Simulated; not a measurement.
# Density of states of SrBi₂O₆

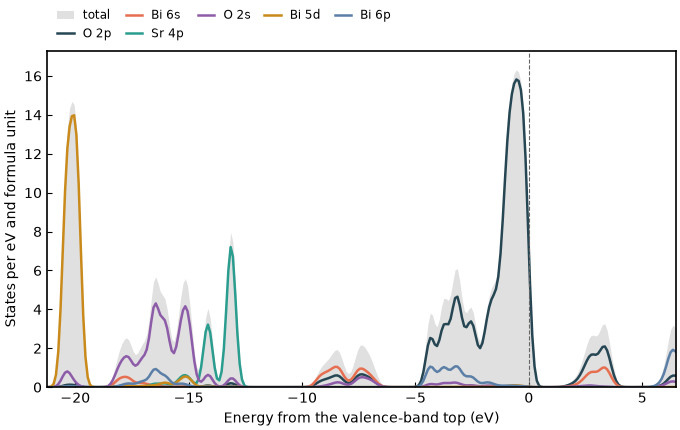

SrBi₂O₆ (space group P3̄1m, No. 162), a = 5.541 Å and c = 5.340 Å. Computed with PBE and spin–orbit coupling (a plane-wave cutoff of 420 eV and 6 × 6 × 4 k-points); the density of states was taken on 12 × 12 × 8 k-points. The curves are smoothed (Gaussian, σ = 0.18 eV). Zero is the top of the valence band.

At the top of the valence band, within 1 eV of its edge, the states are almost purely O 2p (97 %). Above the gap of 1.5 eV, the first 1.5 eV of empty states are mostly O 2p (62 %) with Bi 6s (28 %). The tallest filled peak in the plot stands near −0.5 eV and is almost purely O 2p (97 %). Five groups of filled states stand apart in the plot, at least 0.6 eV from each other: 32 electrons per formula unit between −4.5 and 0.0 eV (O 2p leads), 4 electrons per formula unit between −9.4 and −6.5 eV (Bi 6s leads), 4 electrons per formula unit between −13.3 and −12.9 eV (Sr 4p leads), 14 electrons per formula unit between −18.3 and −13.9 eV (O 2s leads) and 12 electrons per formula unit between −20.6 and −19.7 eV (Bi 5d leads).

PBE puts filled localised shells such as Bi 5d too high; measured ones lie deeper as a rule. PBE as a rule gives too small a gap.

Measured cost: 4 min on 4 threads of AMD EPYC 9R14 (Zen 4), shared host (SCF, bands and DOS, PBE, spin-orbit, SrBi2O6, 9 atoms, k-mesh 6×6×4, cutoff 420 eV, dense mesh 12×12×8).
